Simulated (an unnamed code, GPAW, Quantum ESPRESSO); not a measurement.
# The (100) face of CsCl-type TiAl (slab Ti2Al3): surface electronic structure, part 4 of 7

How far below the vacuum do the levels of the (100) face of CsCl-type TiAl (slab Ti2Al3) lie, and where along the normal do they sit?

unnamed code, Quantum ESPRESSO 7.5 and GPAW 26.7.0; DFT, LDA, plane-wave PAW, default files, scalar-relativistic (the session's first sound run).

So far, work function, upper face (eV): step 3 (relaxation, LDA) 3.52; step 4 (layer-resolved bands, DOS and potential, LDA) 3.53; step 6 (Quantum ESPRESSO: planar potential) 3.54.

## (7) Projected DOS and spectra

Level of this step: DFT, LDA, plane waves, ultrasoft GBRV pseudopotentials, scalar-relativistic (Quantum ESPRESSO).

projwfc.x splits the states by atom and shell, which the spectra need, since each shell has its own cross section.

The input, projwfc.in:

```
&projwfc
  prefix = 'pes'
  outdir = './tmp'
  filpdos = 'pes'
  ngauss = 0
  degauss = 0.01102
  DeltaE = 0.05
  Emin = -28.04
  Emax = 13.96
/
```

Command:

```
$ OMP_NUM_THREADS=1 mpirun -n 8 projwfc.x -in projwfc.in > projwfc.out
```

Output:

```text
[banner, memory and clock lines left out]
Program PROJWFC v.7.5 starts

          URL

     ./tmp/pes.save/

     IMPORTANT: XC functional enforced from input :
     Exchange-correlation= PZ
                           (   1   1   0   0   0   0   0)
     Any further DFT definition will be discarded
     Please, verify this is what you really want

     Check: negative core charge=   -0.000001

     negative rho (up, down):  2.864E-03 0.000E+00

     Gaussian broadening (read from input): ngauss,degauss=   0    0.011020

     Calling projwave ....
     one sub-group per band group will be used

     linear algebra parallelized on   4 procs

  Problem Sizes
  natomwfc =           32
  nx       =           16
  nbnd     =           25
  nkstot   =           28
  npwx     =          781
  nkb      =           63

     Atomic states used for projection
     (read from pseudopotential files):

     state #   1: atom   1 (Al ), wfc  1 (l=0 m= 1)
     state #   2: atom   1 (Al ), wfc  2 (l=1 m= 1)
     state #   3: atom   1 (Al ), wfc  2 (l=1 m= 2)
     state #   4: atom   1 (Al ), wfc  2 (l=1 m= 3)
     state #   5: atom   2 (Ti ), wfc  1 (l=0 m= 1)
     state #   6: atom   2 (Ti ), wfc  2 (l=1 m= 1)
     state #   7: atom   2 (Ti ), wfc  2 (l=1 m= 2)
     state #   8: atom   2 (Ti ), wfc  2 (l=1 m= 3)
     state #   9: atom   2 (Ti ), wfc  3 (l=0 m= 1)
     state #  10: atom   2 (Ti ), wfc  4 (l=2 m= 1)
     state #  11: atom   2 (Ti ), wfc  4 (l=2 m= 2)
     state #  12: atom   2 (Ti ), wfc  4 (l=2 m= 3)
     state #  13: atom   2 (Ti ), wfc  4 (l=2 m= 4)
     state #  14: atom   2 (Ti ), wfc  4 (l=2 m= 5)
     state #  15: atom   3 (Al ), wfc  1 (l=0 m= 1)
     state #  16: atom   3 (Al ), wfc  2 (l=1 m= 1)
     state #  17: atom   3 (Al ), wfc  2 (l=1 m= 2)
     state #  18: atom   3 (Al ), wfc  2 (l=1 m= 3)
     state #  19: atom   4 (Ti ), wfc  1 (l=0 m= 1)
     state #  20: atom   4 (Ti ), wfc  2 (l=1 m= 1)
     state #  21: atom   4 (Ti ), wfc  2 (l=1 m= 2)
     state #  22: atom   4 (Ti ), wfc  2 (l=1 m= 3)
     state #  23: atom   4 (Ti ), wfc  3 (l=0 m= 1)
     state #  24: atom   4 (Ti ), wfc  4 (l=2 m= 1)
     state #  25: atom   4 (Ti ), wfc  4 (l=2 m= 2)
     state #  26: atom   4 (Ti ), wfc  4 (l=2 m= 3)
     state #  27: atom   4 (Ti ), wfc  4 (l=2 m= 4)
     state #  28: atom   4 (Ti ), wfc  4 (l=2 m= 5)
     state #  29: atom   5 (Al ), wfc  1 (l=0 m= 1)
     state #  30: atom   5 (Al ), wfc  2 (l=1 m= 1)
     state #  31: atom   5 (Al ), wfc  2 (l=1 m= 2)
     state #  32: atom   5 (Al ), wfc  2 (l=1 m= 3)

 k =   0.0000000000  0.0000000000  0.0000000000
==== e(   1) =   -54.18124 eV ====
     psi = 0.470*[#   5]+0.470*[#  19]+0.015*[#  15]+0.015*[#   2]+0.015*[#  30]
          +0.008*[#   1]+0.008*[#  29]
    |psi|^2 = 1.000
==== e(   2) =   -54.16790 eV ====
     psi = 0.456*[#   5]+0.456*[#  19]+0.058*[#  16]+0.008*[#   2]+0.008*[#  30]
          +0.005*[#   1]+0.005*[#  29]+0.002*[#   9]+0.002*[#  23]
    |psi|^2 = 1.000
==== e(   3) =   -30.88269 eV ====
     psi = 0.490*[#   6]+0.490*[#  20]+0.011*[#  15]+0.003*[#   1]+0.003*[#  29]

    |psi|^2 = 0.999
==== e(   4) =   -30.74991 eV ====
     psi = 0.494*[#   6]+0.494*[#  20]+0.004*[#   1]+0.004*[#  29]+0.002*[#  16]

    |psi|^2 = 0.999
==== e(   5) =   -30.69826 eV ====
     psi = 0.247*[#   7]+0.247*[#   8]+0.247*[#  21]+0.247*[#  22]+0.003*[#  17]
          +0.003*[#  18]
    |psi|^2 = 0.999
==== e(   6) =   -30.69826 eV ====
     psi = 0.247*[#   7]+0.247*[#   8]+0.247*[#  21]+0.247*[#  22]+0.003*[#  17]
          +0.003*[#  18]
    |psi|^2 = 0.999
==== e(   7) =   -30.68537 eV ====
     psi = 0.249*[#   7]+0.249*[#   8]+0.249*[#  21]+0.249*[#  22]+0.001*[#   3]
          +0.001*[#   4]+0.001*[#  31]+0.001*[#  32]
    |psi|^2 = 0.999
==== e(   8) =   -30.68537 eV ====
     psi = 0.249*[#   7]+0.249*[#   8]+0.249*[#  21]+0.249*[#  22]+0.001*[#   3]
          +0.001*[#   4]+0.001*[#  31]+0.001*[#  32]
    |psi|^2 = 0.999
==== e(   9) =    -7.04035 eV ====
     psi = 0.289*[#  15]+0.210*[#   9]+0.210*[#  23]+0.097*[#   1]+0.097*[#  29]
          +0.029*[#   2]+0.029*[#  30]+0.016*[#   5]+0.016*[#  19]
    |psi|^2 = 0.997
==== e(  10) =    -5.71148 eV ====
     psi = 0.247*[#   1]+0.247*[#  29]+0.203*[#  16]+0.128*[#   9]+0.128*[#  23]
          +0.013*[#   5]+0.013*[#  19]+0.004*[#  10]+0.004*[#  24]+0.002*[#   2]
          +0.002*[#  30]+0.002*[#   6]+0.002*[#  20]
    |psi|^2 = 0.998
==== e(  11) =    -3.87766 eV ====
     psi = 0.307*[#   1]+0.307*[#  29]+0.260*[#  15]+0.050*[#   2]+0.050*[#  30]
          +0.007*[#   6]+0.007*[#  20]
    |psi|^2 = 0.991
==== e(  12) =    -1.63448 eV ====
     psi = 0.191*[#   2]+0.191*[#  30]+0.164*[#  16]+0.117*[#   1]+0.117*[#  29]
          +0.084*[#  10]+0.084*[#  24]+0.009*[#   5]+0.009*[#  19]+0.007*[#   9]
          +0.007*[#  23]
    |psi|^2 = 0.980
==== e(  13) =    -0.01887 eV ====
     psi = 0.259*[#  10]+0.259*[#  24]+0.156*[#   2]+0.156*[#  30]+0.084*[#  15]
          +0.002*[#   5]+0.002*[#  19]+0.001*[#   9]+0.001*[#  23]+0.001*[#   6]
          +0.001*[#  20]
    |psi|^2 = 0.924
==== e(  14) =     0.61911 eV ====
     psi = 0.439*[#  13]+0.439*[#  27]
    |psi|^2 = 0.878
==== e(  15) =     1.12990 eV ====
     psi = 0.457*[#  13]+0.457*[#  27]
    |psi|^2 = 0.914
==== e(  16) =     2.33307 eV ====
     psi = 0.207*[#  11]+0.207*[#  12]+0.207*[#  25]+0.207*[#  26]+0.059*[#  17]
          +0.059*[#  18]+0.011*[#   3]+0.011*[#   4]+0.011*[#  31]+0.011*[#  32]

    |psi|^2 = 0.990
[...]
psi = 0.207*[#  11]+0.207*[#  12]+0.207*[#  25]+0.207*[#  26]+0.059*[#  17]
          +0.059*[#  18]+0.011*[#   3]+0.011*[#   4]+0.011*[#  31]+0.011*[#  32]

[...]
psi = 0.225*[#   2]+0.225*[#  30]+0.160*[#  10]+0.160*[#  24]+0.110*[#  15]
          +0.004*[#   5]+0.004*[#  19]
[...]
+0.025*[#   4]+0.025*[#  31]+0.025*[#  32]
[...]
+0.025*[#   4]+0.025*[#  31]+0.025*[#  32]
[...]
+0.010*[#   1]+0.010*[#  29]+0.001*[#   6]+0.001*[#   9]+0.001*[#  20]
          +0.001*[#  23]
[...]
psi = 0.490*[#  14]+0.490*[#  28]
[...]
psi = 0.493*[#  14]+0.493*[#  28]
[...]
+0.002*[#   2]+0.002*[#  30]
[...]
+0.018*[#   9]+0.018*[#  23]+0.007*[#   2]+0.007*[#  30]
[...]
k =   0.0000000000  0.0833333333  0.0000000000
[...]
+0.007*[#   1]+0.007*[#  29]+0.003*[#  17]+0.003*[#  18]+0.001*[#   3]
          +0.001*[#   4]+0.001*[#  31]+0.001*[#  32]
[...]
+0.002*[#  11]+0.002*[#  12]+0.002*[#  25]+0.002*[#  26]
[...]
+0.002*[#  19]
[...]
+0.012*[#  15]+0.012*[#  30]+0.001*[#   9]+0.001*[#  23]
[...]
+0.007*[#  31]+0.007*[#  32]
[...]
+0.006*[#  25]+0.006*[#  26]
[...]
+0.111*[#  26]
[...]
+0.001*[#  20]
[...]
+0.003*[#   2]+0.003*[#  30]+0.001*[#   5]+0.001*[#  19]
[...]
k =   0.0000000000  0.2500000000  0.0000000000
[...]
+0.002*[#  23]+0.001*[#   1]+0.001*[#  29]
[...]
+0.001*[#  29]
[...]
+0.003*[#   2]+0.003*[#  30]+0.002*[#   1]+0.002*[#  29]
[...]
+0.002*[#  31]+0.002*[#  32]
[...]
psi = 0.249*[#   7]+0.249*[#   8]+0.249*[#  21]+0.249*[#  22]
[...]
+0.002*[#   7]+0.002*[#   8]+0.002*[#  21]+0.002*[#  22]
[...]
+0.007*[#   1]+0.007*[#  29]+0.001*[#   5]+0.001*[#  19]
[...]
+0.126*[#  28]+0.070*[#  17]+0.070*[#  18]
[...]
+0.008*[#   9]+0.008*[#  23]+0.001*[#   5]+0.001*[#  19]
[...]
k =   0.0000000000  0.3333333333  0.0000000000
[...]
+0.002*[#   3]+0.002*[#   4]+0.002*[#  31]+0.002*[#  32]
[...]
+0.004*[#   2]+0.004*[#  30]+0.003*[#   1]+0.003*[#  29]
[...]
+0.003*[#   2]+0.003*[#  30]+0.002*[#   1]+0.002*[#  29]
[...]
psi = 0.249*[#   7]+0.249*[#   8]+0.249*[#  21]+0.249*[#  22]
[...]
psi = 0.249*[#   7]+0.249*[#   8]+0.249*[#  21]+0.249*[#  22]
[...]
+0.002*[#  21]+0.002*[#  22]+0.001*[#   6]+0.001*[#  20]
[...]
k =   0.0000000000  0.4166666667  0.0000000000
[...]
psi = 0.250*[#   7]+0.250*[#   8]+0.250*[#  21]+0.250*[#  22]
[...]
psi = 0.250*[#   7]+0.250*[#   8]+0.250*[#  21]+0.250*[#  22]
[...]
k =   0.0000000000 -0.5000000000  0.0000000000
[...]
psi = 0.250*[#   7]+0.250*[#   8]+0.250*[#  21]+0.250*[#  22]
[...]
psi = 0.250*[#   7]+0.250*[#   8]+0.250*[#  21]+0.250*[#  22]
[...]
psi = 0.237*[#  11]+0.237*[#  12]+0.237*[#  25]+0.237*[#  26]
[...]
psi = 0.242*[#  11]+0.242*[#  12]+0.242*[#  25]+0.242*[#  26]
[...]
k =   0.0833333333  0.0833333333  0.0000000000
[...]
k =   0.0833333333  0.1666666667  0.0000000000
[...]
psi = 0.249*[#   7]+0.249*[#   8]+0.249*[#  21]+0.249*[#  22]
[...]
k =   0.0833333333  0.2500000000  0.0000000000
[...]
psi = 0.249*[#   7]+0.249*[#   8]+0.249*[#  21]+0.249*[#  22]
[...]
k =   0.0833333333  0.3333333333  0.0000000000
[...]
psi = 0.249*[#   7]+0.249*[#   8]+0.249*[#  21]+0.249*[#  22]
[...]
k =   0.0833333333  0.4166666667  0.0000000000
[...]
psi = 0.249*[#   7]+0.249*[#   8]+0.249*[#  21]+0.249*[#  22]
[...]
psi = 0.249*[#   7]+0.249*[#   8]+0.249*[#  21]+0.249*[#  22]
[...]
k =   0.0833333333 -0.5000000000  0.0000000000
[...]
psi = 0.249*[#   7]+0.249*[#   8]+0.249*[#  21]+0.249*[#  22]
[...]
psi = 0.249*[#   7]+0.249*[#   8]+0.249*[#  21]+0.249*[#  22]
[...]
k =   0.1666666667  0.1666666667  0.0000000000
[...]
+0.011*[#  19]+0.004*[#   2]+0.004*[#  30]+0.003*[#  10]+0.003*
[... cut ...]
2986 eV ====
[...]
+0.001*[#   6]+0.001*[#  20]
[...]
+0.004*[#   6]+0.004*[#  20]
[...]
+0.002*[#   7]+0.002*[#   8]+0.002*[#  21]+0.002*[#  22]
[...]
+0.001*[#   6]+0.001*[#  13]+0.001*[#  20]+0.001*[#  27]
[...]
+0.004*[#   9]+0.004*[#  23]+0.002*[#  10]+0.002*[#  24]
[...]
+0.017*[#   1]+0.017*[#  29]+0.006*[#   2]+0.006*[#  30]
[...]
k =   0.1666666667  0.4166666667  0.0000000000
[...]
+0.006*[#  32]+0.003*[#  16]+0.002*[#   9]+0.002*[#  23]
[...]
+0.001*[#  31]+0.001*[#  32]
[...]
+0.002*[#  31]+0.002*[#  32]
[...]
+0.001*[#  13]+0.001*[#  27]
[...]
+0.001*[#  27]
[...]
+0.001*[#  20]
[...]
+0.001*[#  21]+0.001*[#  22]
[...]
+0.008*[#  27]
[...]
+0.010*[#  31]+0.010*[#  32]
[...]
+0.001*[#  19]+0.001*[#   1]+0.001*[#  29]
[...]
+0.001*[#  21]+0.001*[#  22]+0.001*[#  29]
[...]
+0.004*[#  13]+0.004*[#  27]+0.003*[#  15]
[...]
+0.001*[#  24]
[...]
+0.006*[#  27]+0.006*[#   9]+0.006*[#  23]
[...]
+0.004*[#  26]+0.001*[#   5]+0.001*[#  19]
[...]
+0.006*[#   2]+0.006*[#  30]+0.003*[#   1]+0.003*[#  29]
[...]
k =   0.1666666667 -0.5000000000  0.0000000000
[...]
+0.006*[#  32]+0.002*[#   9]+0.002*[#  23]
[...]
+0.001*[#   4]+0.001*[#  31]+0.001*[#  32]
[...]
+0.001*[#   4]+0.001*[#  31]+0.001*[#  32]
[...]
psi = 0.492*[#   6]+0.492*[#  20]+0.002*[#   7]+0.002*[#   8]+0.002*[#  21]
[...]
|psi|^2 = 0.999
==== e(   7) =   -30.72499 eV ====
     psi = 0.248*[#   7]+0.248*[#   8]+0.248*[#  21]+0.248*[#  22]+0.002*[#  17]
          +0.002*[#  18]
    |psi|^2 = 0.999
==== e(   8) =   -30.71119 eV ====
     psi = 0.247*[#   7]+0.247*[#   8]+0.247*[#  21]+0.247*[#  22]+0.004*[#   6]
          +0.004*[#  20]
    |psi|^2 = 0.999
==== e(   9) =    -3.82304 eV ====
     psi = 0.490*[#  15]+0.103*[#   1]+0.103*[#  29]+0.045*[#   2]+0.045*[#  30]
[...]
+0.006*[#  22]
    |psi|^2 = 0.993
==== e(  10) =    -2.80133 eV ====
     psi = 0.288*[#   1]+0.288*[#  29]+0.177*[#  16]+0.024*[#  14]+0.024*[#  28]
[...]
+0.016*[#  12]+0.016*[#  25]+0.016*[#  26]+0.012*[#   2]+0.012*[#  30]
          +0.004*[#   7]+0.004*[#   8]+0.004*[#  21]+0.004*[#  22]
    |psi|^2 = 0.996
==== e(  11) =    -2.34154 eV ====
     psi = 0.230*[#  17]+0.230*[#  18]+0.108*[#   9]+0.108*[#  23]+0.047*[#   3]
          +0.047*[#   4]+0.047*[#  31]+0.047*[#  32]+0.037*[#  13]+0.037*[#  27]
          +0.015*[#   5]+0.015*[#  19]+0.006*[#  10]+0.006*[#  24]+0.001*[#   7]
          +0.001*[#   8]+0.001*[#  21]+0.001*[#  22]+0.001*[#   6]+0.001*[#  11]
          +0.001*[#  12]+0.001*[#  20]+0.001*[#  25]+0.001*[#  26]
    |psi|^2 = 0.995
==== e(  12) =    -2.20388 eV ====
     psi = 0.226*[#   1]+0.226*[#  29]+0.092*[#  15]+0.080*[#  11]+0.080*[#  12]
          +0.080*[#  25]+0.080*[#  26]+0.021*[#   3]+0.021*[#   4]+0.021*[#  31]
          +0.021*[#  32]+0.017*[#  17]+0.017*[#  18]+0.003*[#  14]+0.003*[#  28]
          +0.001*[#   2]+0.001*[#  30]
    |psi|^2 = 0.992
==== e(  13) =    -1.00479 eV ====
     psi = 0.162*[#   3]+0.162*[#   4]+0.162*[#  31]+0.162*[#  32]+0.097*[#   9]
          +0.097*[#  23]+0.050*[#  13]+0.050*[#  27]+0.005*[#  11]+0.005*[#  12]
          +0.005*[#  25]+0.005*[#  26]+0.005*[#   5]+0.005*[#  19]+0.002*[#   6]
          +0.002*[#  20]
    |psi|^2 = 0.983
==== e(  14) =     0.04505 eV ====
     psi = 0.137*[#   3]+0.137*[#
```

Numbers from this step:

```yaml
share_of_occupied_states_in_no_projected_shell: 0.0242 of the occupied states in the window
dos_at_the_fermi_level: 5.756 states/eV/cell
```

The DOS has structure finer than the step of the table below, so its rows give means over 1 eV, whole bins alone (the curve runs from -10.8 to 2.58 eV). Peaks (eV: height): total -5.3: 2.26, -1.5: 5.79, 0.1: 5.79, 1.3: 8.32; Ti 3d -1.4: 2.39, -0.8: 2.17, 0.1: 4.27, 0.7: 4.99; Al 3p -2.8: 1.38, -1.5: 2.99, 1.3: 2.29; Al 3s -7.2: 0.599, -6.5: 0.641, -5.3: 1.27, 1.3: 0.659; Ti 4s -8.5: 0.198, -7.2: 0.288, -2.8: 0.211, 0.0: 0.242.

* holds the states left over by the projection beside any projected weight of its own. DOS against E, zero at the Fermi level; means over each step; values in states/eV/cell:

| E (eV) | total | Ti 3d | Al 3p | Al 3s | Ti 4s | Ti 4p* |
| --- | --- | --- | --- | --- | --- | --- |
| -10 | 0 | 0 | 0 | 0 | 0 | 0 |
| -9 | 0.203 | 4.1e-4 | 0.0263 | 0.0938 | 0.0815 | 0.00152 |
| -8 | 0.491 | 0.00341 | 0.118 | 0.219 | 0.145 | 0.00602 |
| -7 | 0.949 | 0.0196 | 0.288 | 0.439 | 0.187 | 0.0158 |
| -6 | 1.40 | 0.0850 | 0.389 | 0.793 | 0.105 | 0.0301 |
| -5 | 1.93 | 0.282 | 0.546 | 1.02 | 0.0584 | 0.0325 |
| -4 | 1.34 | 0.308 | 0.485 | 0.455 | 0.0734 | 0.0176 |
| -3 | 1.90 | 0.453 | 1.04 | 0.216 | 0.155 | 0.0431 |
| -2 | 4.16 | 1.48 | 2.26 | 0.163 | 0.115 | 0.138 |
| -1 | 3.19 | 1.73 | 1.21 | 0.0588 | 0.0225 | 0.170 |
| 0 | 3.95 | 2.91 | 0.589 | 0.0874 | 0.147 | 0.212 |
| 1 | 7.08 | 4.61 | 1.56 | 0.397 | 0.104 | 0.409 |
| 2 | 3.25 | 1.60 | 1.08 | 0.242 | 0.0315 | 0.285 |

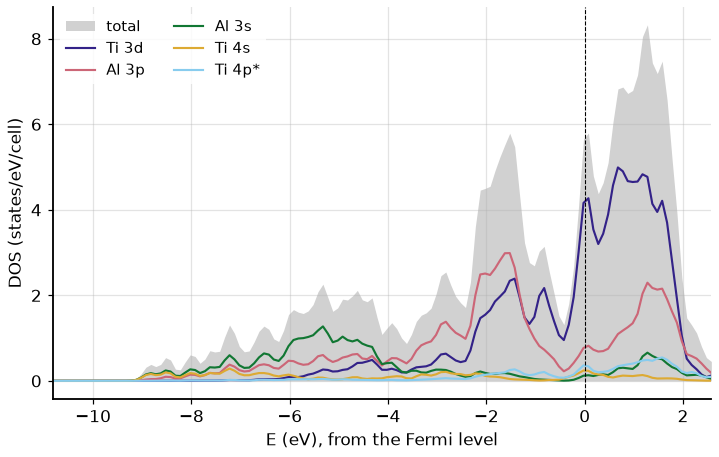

DOS, plotted against E.

This run's widths, added to any smearing of the DOS itself: Gaussian 0.45 eV, Lorentzian 0.2 eV plus 0.03 an eV of depth. Intensity against binding energy, zero at the Fermi level; values in % of the maximum within 13 eV:

| binding energy (eV) | 21.2 eV | 150 eV | 1486.7 eV | 8047.8 eV |
| --- | --- | --- | --- | --- |
| 0 | 64.0 | 58.9 | 40.0 | 14.1 |
| 2 | 77.9 | 79.8 | 79.1 | 36.9 |
| 4 | 18.8 | 21.7 | 58.8 | 54.1 |
| 6 | 8.40 | 13.4 | 79.2 | 83.2 |
| 8 | 1.80 | 3.67 | 30.2 | 36.6 |
| 10 | 0.310 | 0.448 | 2.45 | 2.82 |

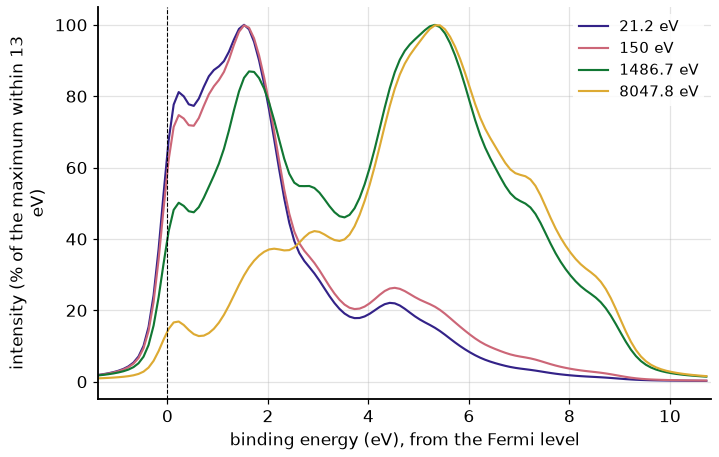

Intensity, plotted against binding energy.

Spectra as before, but with a recipe of its own (widths, and in some runs the light), which changes peak heights and what is resolved: Gaussian 0.45 eV, Lorentzian 0.2 eV plus 0.03 times the binding energy, unpolarised light, analyser at 54.7°, emission 30° from the normal, Fermi edge at 20 K; some photon energies differ too.

(Continued in part 5 of 7.)

[Logs are printed without paths, hosts, clocks, repeated set-up lines and the standing remarks that a program may print on its own settings, such as how far it seeks lower states.]

[Hosts, paths, dates, database ids (printed as entryN), source tags and the programs' standing remarks are cut or masked in the printed files.]

[Maps of the electrostatic potential energy from the unnamed code leave out the sawtooth potential of an applied field or a dipole correction, so their vacuum need not be flat; work functions include it.]
